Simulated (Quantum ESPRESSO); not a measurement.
# MnPt: fixed-moment calculation

MnPt (space group P4/mmm, No. 123), a = 2.828 Å and c = 3.670 Å. The total spin moment was held at a series of values (the cell holds 4 atoms), computed with PBE in Quantum ESPRESSO (a plane-wave cutoff of 544 eV and 8 × 8 × 8 k-points for the magnetic cell of 4 atoms). The second plot shows the slope dE/dM, which is the magnetic field needed to hold each moment (1 meV/μB is 17.3 T). Energies count from the state without a moment.

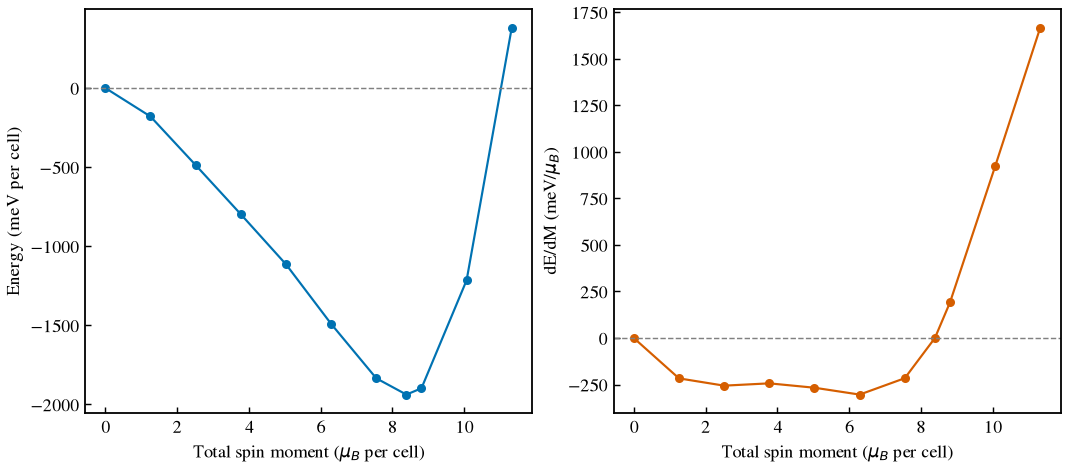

The energy falls as soon as a moment forms, so the state without spin is unstable, as by Stoner's criterion. A run with a free moment settles at 8.39 μB per cell, where the slope vanishes. The lowest point of the curve is 1940 meV below the state without spin. Holding 11.32 μB would take about 29000 T, far more than any laboratory magnet gives. Only uniform moments are compared here, while the real crystal is an antiferromagnet below about 970 K (arXiv:2003.11569).

Measured cost of this study's runs, whether or not they are used above (Quantum ESPRESSO's pw.x, SCF, PBE, spin-polarised, MnPt, 4 atoms, k-mesh 8×8×8, cutoff 544.2 eV): 11 runs, 43 to 80 s each, on 4 MPI ranks of Arm Neoverse V2, shared host.

[This study's Quantum ESPRESSO runs used version 7.5.]
